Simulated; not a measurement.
**Optical response of Mo**

What colour and refractive index does Mo have at this level of theory?

Main program and level: unnamed code; DFT, PBE, plane-wave PAW, default files, scalar-relativistic, independent-particle optical response without local fields.

**1. The starting structure**

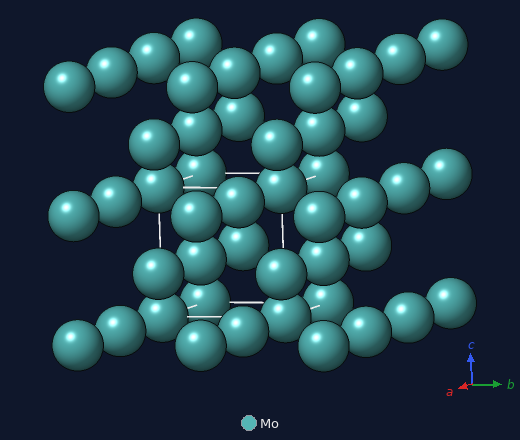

Start, viewed slightly off an axis; molybdenum teal. 3×2×2 cells are drawn. This picture shows the conventional cell, with its axes. Some periodic images of atoms are drawn too.

**2. Ground state and bands**

The self-consistent density comes first; it also tells whether there is a gap, which decides the occupations and the need for a Drude term.

This step: DFT, PBE, plane-wave PAW, default files, scalar-relativistic, ground state.

File input.yaml:

```yaml
crystal:
  lattice:
    - [-1.573415, 1.573415, 1.573415]
    - [1.573415, -1.573415, 1.573415]
    - [1.573415, 1.573415, -1.573415]
  atoms:
    - { symbol: Mo, position: [0.0, 0.0, 0.0] }
kpoints:
  mp_grid: { grid: [10, 10, 10] }
  band_path:
    path:
      - [[0.0, 0.0, 0.0], [0.5, -0.5, 0.5], [0.0, 0.0, 0.5], [0.0, 0.0, 0.0], [0.25, 0.25, 0.25], [0.5, -0.5, 0.5]]
      - [[0.25, 0.25, 0.25], [0.0, 0.0, 0.5]]
    npoints: 10
scf:
  occupations: { method: fermi_dirac, width: 0.05 }
  n_extra_bands: 6
hamiltonian:
  xc: pbe
  pseudopotentials: { kind: paw }
output:
  forces: true
  stress: true
  populations: true
  write_bands: true
  write_density: true
  write_potential: true
  elf: true
  volumetric_format: npy
```

Run with:

```
$ dft run input.yaml --threads 4 --pin off --max-ram 8192MiB --backend cpu --events-out ev --progress --plain --runs-dir out
```

Numbers of over 12 decimals in the logs are rounded to 6 here.

Log:

```text
scf.n_extra_bands = 6 over 7 filled bands (N_el = 14.0): the run solves 13 bands
Engine: dft, aarch64-unknown-linux-gnu
Pseudopotentials: kind: paw
Pseudopotential: Mo, paw, valence charge 14, recommended cutoff 420 eV (normal), Mo.paw
Functional definition: PBE
  parameter kappa = 0.804
  parameter beta = 0.066725
  exchange = pbe_x(kappa = kappa, mu = beta*pi^2/3)
  correlation = pbe_c(beta = beta)
Crystal: 1 atoms, lattice volume = 15.581 Å³
Basis set: ecut = 420 eV, 321 PW (Γ), exchange–correlation on 40×40×40 points (8 copies of the dense FFT grid, shifted against one another)
Bands: 13, of which v1, the nominal top of the filled ones, is band 7 counted from 1 (6 counted from 0)
Symmetry: 48 space group operations
Space group: Im-3m (ITA 229), of the structure as read, at distance tolerance 2.5e-5 Å
k-points: 47 of 1000
Non-local potential: Mo, projectors of the file, l = 0: 3, l = 1: 2, l = 2: 2, l = 3: 1
PAW form: soft (Blöchl's): semilocal exchange-correlation on the pseudo side does not see the compensation charge
PAW one-centre angular grid: Mo, 590 points (default); XC on 64 Gauss nodes
Initial density: superposition of atomic densities (neutral atoms: chi_scale 0, normalization atom), corrected by the library's trained network
Initial wavefunctions: pseudopotential atomic-orbital guess
Functional: x = pbe(κ = 0.804, μ = 0.219515), c = pbe(β = 0.066725)
SCF iter   1: F=—  HF=-4956.007478 eV  |F-HF|=—  |Δ(HF+E_count)|=         —  Δρ=3.21e-3  dr2=5.46e-4  ethr=1.77e-3  ⟨swp⟩=5.4  Hψ=3497  notcnv=0
preconditioner: auto → none  [metal: Δε(μ)=0.028 eV  Ē_g=11.801 eV  σ=0.050 eV  W_gap=0.14  n_scr=0 (ndim 8)  ℏωp=23.0 eV  f_vac=0.000  D(μ)=1.01/eV (n_scr^D=12)]
SCF iter   2: F=—  HF=-4956.007492 eV  |F-HF|=—  |Δ(HF+E_count)|=   1.38e-5  Δρ=1.58e-3  dr2=1.32e-4  ethr=3.90e-6  ⟨swp⟩=2.0  Hψ=1111  notcnv=0  defer=5
SCF iter   3: F=—  HF=-4956.007527 eV  |F-HF|=—  |Δ(HF+E_count)|=   3.53e-5  Δρ=2.28e-4  dr2=8.11e-6  ethr=9.43e-7  ⟨swp⟩=1.0  Hψ=570  notcnv=0  defer=5
SCF iter   4: F=—  HF=-4956.007525 eV  |F-HF|=—  |Δ(HF+E_count)|=   2.25e-6  Δρ=6.67e-5  dr2=2.73e-7  ethr=5.80e-8  ⟨swp⟩=2.3  Hψ=763  notcnv=0  defer=5
iter 5 did not close the SCF: its close was put off for the readings that it lacked (scf_convergence_deferred on its scf_iter line)
SCF iter   5: F=-4956.007524 eV  HF=-4956.007525 eV  |F-HF|=1.91e-8  |Δ(HF+E_count)|=   2.75e-8  Δρ=3.44e-5  dr2=8.00e-8  ethr=1.95e-9  ⟨swp⟩=1.0  Hψ=574  notcnv=0  defer=5
SCF iter   6: F=-4956.007524 eV  HF=-4956.007524 eV  |F-HF|=4.92e-10  |Δ(HF+E_count)|=   1.30e-8  Δρ=6.08e-6  dr2=1.91e-9  ethr=5.71e-10  ⟨swp⟩=7.6  Hψ=3181  notcnv=0
SCF 1 converged in 6 iterations: F = -4956.007524 eV  dr2 = 1.91e-9
  greatest PAW one-centre occupation: 0.998 electrons in one spin orbital (limit 2), on the Mo atom at site 0 (counted from 0), in its partial waves of l = 0
NSCF: frozen V_eff on 62 k-points
SCF converged after 6 iterations
Free energy (F): -4956.007524 eV
Harris-Foulkes:  -4956.007524 eV  (|F-HF|=4.92e-10)
Internal energy: -4955.999204 eV  (E = F + TS)
E sigma→0 (E₀):  -4956.003364 eV
Entropy (-TS):   -0.008320 eV (-8.320 meV/atom)
Fermi energy:    21.302200 eV
--- Per-component energies (eV) ---
  E_band       = -53.519273
  E_kinetic    = 441.330605
  E_local      = -781.927179  (includes V_loc(G=0)·N_el)
  E_nonlocal   = 142.756045
  E_hartree    = 258.789354
  E_xc         = -183.687884
  E_vxc        = -229.280287  (∫ρ·V_xc dr)
  E_paw        = -3201.281400  (= ΣΔE_a)
  E_vpaw       = -143.976824  (= ΣTr[D̂ρ^β])
  E_aug_tail   = 0.000041  (compensation charges beyond the density's cutoff)
  E_ewald      = -1631.978787
  E_smearing   = -0.008320  (= −TS)
  E_closure    = 0.000000  (closes the sum)
  Σ components = -4956.007524   (vs F -4956.007524, Δ=0.00e0)
--- Forces (eV/Å), atoms counted from 1 ---
  atom   1  Mo    -0.00000000     0.00000000    -0.00000000
  max |Σ_I F_I| component: 2.88e-32 eV/Å
--- Stress (GPa, compression-positive) ---
        3.089881       0.000000      -0.000000
        0.000000       3.089881      -0.000000
        0.000000      -0.000000       3.089881
  P = ⅓ Tr σ = 3.0899 GPa (30.899 kbar)
--- Band table (eV; the first three rows and the last of 47) ---
  k-point 0: bands = [... 3 lower, -13.3252, 13.9484, 19.8285, 19.8285, 19.8285, 22.8644, 22.8644, 35.8839, ... 2 higher]
  k-point 1: bands = [... 3 lower, -13.3263, 14.3821, 19.5867, 19.7775, 20.2433, 22.5442, 22.8740, 36.1819, ... 2 higher]
  k-point 2: bands = [... 3 lower, -13.3292, 15.4366, 19.0119, 19.5816, 21.4300, 22.2570, 22.9464, 36.3533, ... 2 higher]
  k-point 46: bands = [... 3 lower, -14.3004, 15.7322, 15.7322, 25.1982, 25.1982, 25.1982, 30.2647, 30.2647, ... 2 higher]
--- Löwdin populations: 1 site ---
  site symbol       q [e]
     0     Mo     13.9248
  spilling = 0.005372 (of n_electrons = 14.000000)
```

The job ended after 0.49 s (4 threads of Arm Neoverse V1, shared host; peak memory 0.26 GiB).

Numbers from this step:

* free energy: -4956.0075 eV
* Fermi energy: 21.30 eV
* electrons: 14
* symmetry operations: 48
* pressure: 3.090 GPa
* volume: 15.58 Å³
* gap on the path: 0 eV

There are states at the Fermi level within the smearing, so the occupations stay smeared and the carriers get a Drude term. The cell is left with a pressure of 3.1 GPa, as it stands unrelaxed at this level.

The electronic bands at the labelled points (eV, zero at the Fermi level; # counts the bands kept):

```tsv
point	#1	#2	#3	#4	#5	#6	#7
Γ	-7.35	-1.47	-1.47	-1.47	1.56	1.56	14.58
H	-5.57	-5.57	3.90	3.90	3.90	8.96	8.96
N	-5.45	-3.52	1.52	1.59	2.23	4.66	11.57
Γ	-7.35	-1.47	-1.47	-1.47	1.56	1.56	14.58
P	-2.74	-2.74	-2.74	2.35	2.35	9.51	11.46
H	-5.57	-5.57	3.90	3.90	3.90	8.96	8.96
jump to P	-2.74	-2.74	-2.74	2.35	2.35	9.51	11.46
N	-5.45	-3.52	1.52	1.59	2.23	4.66	11.57
```

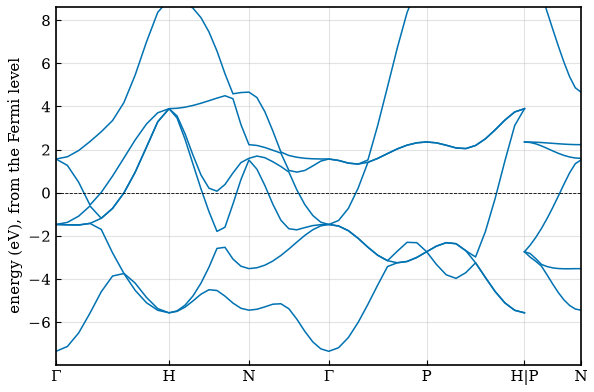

Electronic bands along the path.

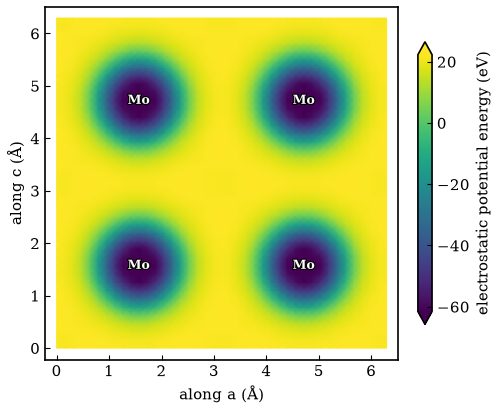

Electrostatic potential energy in the ac plane of the conventional cell at fractional y = 0.000, with atoms of Mo within 0.2 Å of it. With pseudopotentials it is smooth inside the atoms' cores, unlike the true potential. The map starts off the cell's origin, so that atoms lie inside it.

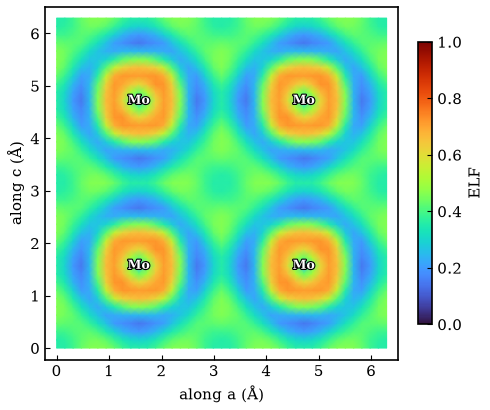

ELF in the ac plane of the conventional cell at fractional y = 0.000, with atoms of Mo within 0.2 Å of it. It is the smooth field of the valence electrons, not physical close to the nuclei. The map starts off the cell's origin, so that atoms lie inside it.

**3. Spectrum**

The spectrum is a sum over vertical transitions between filled and empty bands at the fixed density, so many empty bands are needed.

This step: DFT, PBE, plane-wave PAW, default files, scalar-relativistic, independent-particle optical response without local fields.

input.yaml, the sections that differ from step 2:

```yaml
kpoints:
  mp_grid: { grid: [13, 13, 13] }
scf:
  occupations: { method: fermi_dirac, width: 0.05 }
output:
  optics:
    e_range: [0, 20]
    de: 0.05
    sigma: 0.1
    drude_damping: 0.05
    nscf_kmesh: { grid: [16, 16, 16] }
    bands: { spectra_wanted_up_to: 20 }
# crystal, hamiltonian: as in step 2
```

Log:

```text
[...]
Crystal: 1 atoms, lattice volume = 15.581 Å³
Basis set: ecut = 420 eV, 321 PW (Γ)
Bands: 11, of which v1, the nominal top of the filled ones, is band 7 counted from 1 (6 counted from 0)
[... 1 set-up line as in the run before ...]
[...]
k-points: 84 of 2197
[...]
SCF iter   1: F=—  HF=-4956.025127 eV  |F-HF|=—  |Δ(HF+E_count)|=         —  Δρ=3.77e-3  dr2=9.17e-4  ethr=1.77e-3  ⟨swp⟩=5.1  Hψ=5434  notcnv=0
[...]
SCF iter   8: F=-4956.025073 eV  HF=-4956.025073 eV  |F-HF|=0.00e0  |Δ(HF+E_count)|=  3.18e-11  Δρ=6.88e-8  dr2=2.31e-13  ethr=1.00e-12  ⟨swp⟩=3.1  Hψ=2356  notcnv=0
SCF 1 converged in 8 iterations: F = -4956.025073 eV  dr2 = 2.31e-13
[...]
NSCF: frozen V_eff on 145 k-points
output.optics: what the bands over the 20 summed would add to eps1, eps2 and the energy-loss function is held between a lower and an upper bound (5 Lanczos steps). eps1, eps2 and their loss function (loss_summed_bands) are given on every row as the summed bands alone make them. Along an axis, on a row where the two bounds hold the loss function to about 1 % of the greater of itself and 0.5 % of |1/eps|, its cell (loss_completed) is given, with the completed eps1 and eps2 that it is formed of (a cell that is left empty reads nan in the table and null in the record). The two bounds hold it so along every axis on all 400 rows up to 20.000 eV. [rest of the remark cut]
SCF converged after 8 iterations
Free energy (F): -4956.025073 eV
[...]
Internal energy: -4956.017820 eV  (E = F + TS)
E sigma→0 (E₀):  -4956.021446 eV
Entropy (-TS):   -0.007253 eV (-7.253 meV/atom)
Fermi energy:    21.319792 eV
[...]
--- Band table (eV; the first three rows and the last of 84) ---
  k-point 0: bands = [... 3 lower, -13.3473, 13.9475, 19.8157, 19.8157, 19.8157, 22.8517, 22.8517, 35.8834]
  k-point 1: bands = [... 3 lower, -13.3479, 14.2083, 19.6691, 19.7894, 20.0621, 22.6431, 22.8563, 36.0726]
  k-point 2: bands = [... 3 lower, -13.3497, 14.9119, 19.2880, 19.6650, 20.7817, 22.3104, 22.8875, 36.3974]
  k-point 83: bands = [... 3 lower, -14.3069, 15.7961, 15.8418, 24.8010, 24.8010, 25.0680, 29.8963, 30.7846]
```

It took 6.9 s on 4 threads; peak memory 0.92 GiB; 25 s of CPU time.

This step gave:

| Quantity | Value |
| --- | --- |
| main peak of the optical conductivity above 1 eV, first axis | 4.205 eV |
| centre of weight of the strongest loss peak in the window | 10.62 eV |
| Drude plasma energy, first axis | 8.681 eV |
| bands summed | 20 |
| spectra valid up to | 32.93 eV |
| program's estimate of the k-sum error in Im epsilon | 0.17 % |
| electrons in the f-sum | 11.45 |

The Im ε, any direction has structure finer than the step of the table below, so its rows give means over 1 eV, whole bins alone (the curve runs from 0.3 to 20 eV). Peaks (eV: height): 2.3: 40.3, 4.2: 33.9.

Im ε, any direction against photon energy; means over each step:

```tsv
photon energy (eV)	Im ε, any direction
1	26.4
2	34.8
3	26.1
4	28.0
5	15.8
6	6.66
7	3.87
8	2.16
9	1.02
10	0.731
11	1.23
12	3.10
13	2.68
14	2.18
15	2.01
16	3.19
17	3.33
18	2.52
19	0.925
```

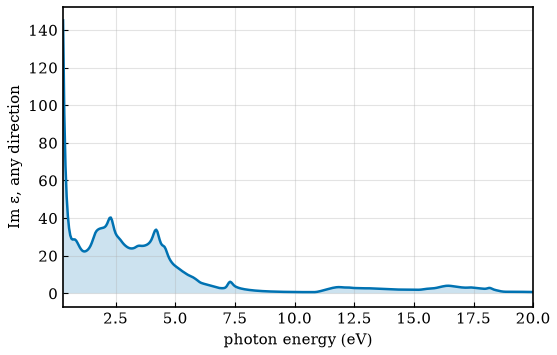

Im ε, any direction, plotted against photon energy.

Table of Re ε, any direction by photon energy:

```tsv
photon energy (eV)	Re ε, any direction
2	4.78
4	-0.427
6	-11.6
8	-5.26
10	-1.14
12	0.262
14	-0.193
16	1.11
18	-1.34
20	-0.672
```

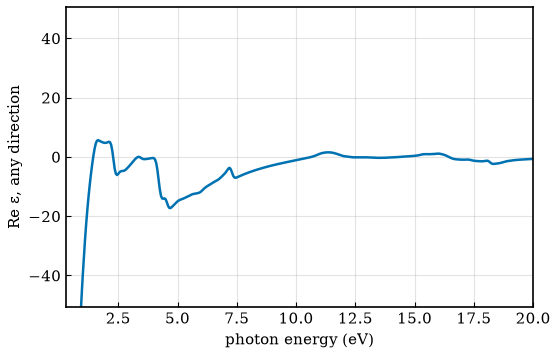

Re ε, any direction, plotted against photon energy. Below 1 eV the curve runs off the scale.

The loss function −Im 1/ε at q → 0, any direction has structure finer than the step of the table below, so its rows give means over 1 eV, whole bins alone (the curve runs from 0.3 to 20 eV). Peaks (eV: height): 10.7: 1.52, 14.6: 0.505.

Table of loss function −Im 1/ε at q → 0, any direction by energy loss; means over each step:

```tsv
energy loss (eV)	loss function −Im 1/ε at q → 0, any direction
1	0.0169
2	0.0284
3	0.0381
4	0.0342
5	0.0327
6	0.0385
7	0.0723
8	0.0649
9	0.115
10	0.498
11	0.742
12	0.308
13	0.371
14	0.458
15	0.472
16	0.296
17	0.280
18	0.266
19	0.351
```

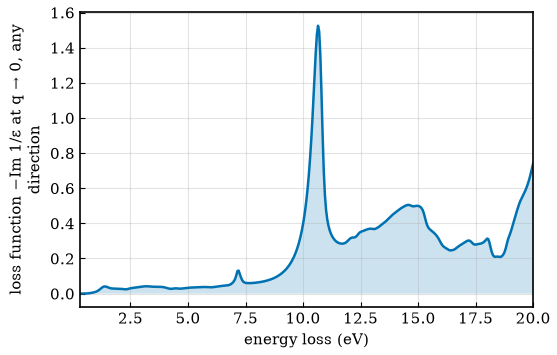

Loss function −Im 1/ε at q → 0, any direction against energy loss.

The refractive index n and extinction k by photon energy:

```tsv
photon energy (eV)	n	k
1	1.85	6.62
2	4.47	3.90
3	3.31	3.70
4	3.74	3.80
5	1.72	4.24
6	0.882	3.52
7	0.570	2.42
8	0.428	2.33
9	0.291	1.72
10	0.325	1.12
11	1.11	0.429
12	1.32	1.22
13	1.13	1.20
14	0.992	1.09
15	1.08	0.899
16	1.48	1.05
17	1.09	1.46
18	0.855	1.44
19	0.350	1.20
20	0.400	0.912
```

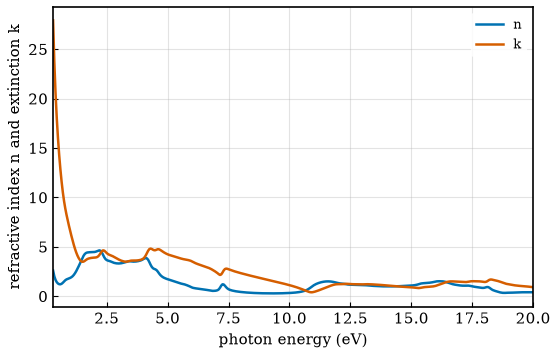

Refractive index n and extinction k against photon energy.

The reflectivity at normal incidence, any direction has structure finer than the step of the table below, so its rows give means over 1 eV, whole bins alone (the curve runs from 0.3 to 20 eV). Peaks (eV: height): 6.0: 78.1, 8.3: 77.5, 13.3: 25.4, 18.8: 63.0.

Table of reflectivity at normal incidence, any direction by photon energy; means over each step:

```tsv
photon energy (eV)	reflectivity at normal incidence, any direction (%)
1	81.3
2	61.2
3	59.6
4	62.1
5	72.8
6	76.5
7	70.1
8	76.5
9	74.2
10	54.4
11	11.1
12	21.8
13	24.7
14	22.7
15	15.8
16	20.0
17	32.7
18	42.9
19	56.4
```

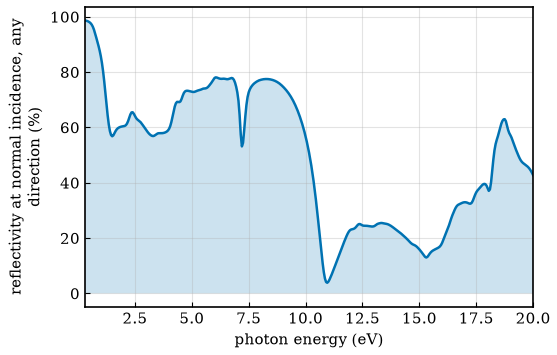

Reflectivity at normal incidence, any direction, plotted against photon energy.

At chosen wavelengths:

```tsv
wavelength (nm)	n	k	R (%)	1/α
1064	2.21	5.069	75.4	17 nm
800	4.08	3.499	57.1	18 nm
532	4.28	4.604	65.1	9.2 nm
450	3.41	4.036	61.8	8.9 nm
308	3.78	3.864	60.0	6.3 nm
248	1.72	4.238	72.9	4.7 nm
193	0.69	3.085	77.6	5.0 nm
```

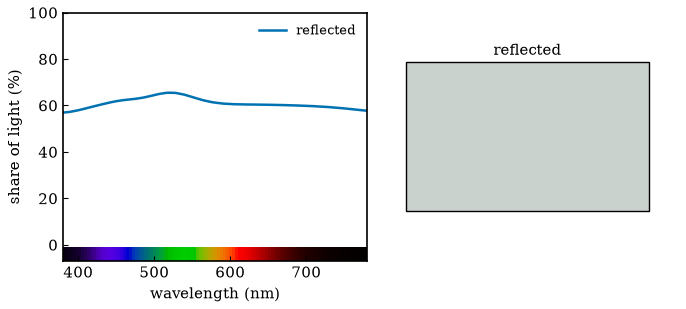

Light reflected across the visible range, with the colour that it makes of daylight (sRGB).

A polished face would reflect 63 % of daylight and look light grey (CIE x = 0.309, y = 0.333 under D65).

**4. Outcome**

- gap on the path: 0 eV
- main peak of the optical conductivity above 1 eV, first axis: 4.20 eV
- Drude plasma energy, first axis: 8.68 eV
- centre of weight of the strongest loss peak in the window, first axis: 10.6 eV

In words: At this level (PBE, independent particles) Mo is a metal with a Drude plasma energy of 8.7 eV; it reflects 64 % at 550 nm. Along x the bare Drude plasma energy is 8.7 eV; Re ε first rises through zero at 1.45 eV, far lower, because interband transitions screen the carriers. Im ε is 25 there, so the loss peak at that energy is weak. The strongest loss structure up to 20 eV has its centre of weight at 10.6 eV; a free-electron gas of the 11.4 electrons in the f-sum would put its plasmon at 31.8 eV. A polished face would reflect 63 % of daylight and look light grey (CIE x = 0.309, y = 0.333 under D65). In the base run ε includes the program's bounded estimate of what the bands above those summed add. The carriers' damping of 0.05 eV is typed, not computed; at 0.8 eV the carriers give 26 % of Im ε along the first axis; the rest comes from the sum over bands, which at low energy also holds close bands and the noise of the mesh. The Fermi-Dirac width of 0.05 eV acts as an electron temperature of 580 K in the carriers' term.

[Logs are printed without paths, hosts, clocks, repeated set-up lines and the standing remarks that a program may print on its own settings, such as how far it seeks lower states.]

[Hosts, paths, dates, database ids (printed as entryN), source tags and the programs' standing remarks are cut or masked in the printed files.]
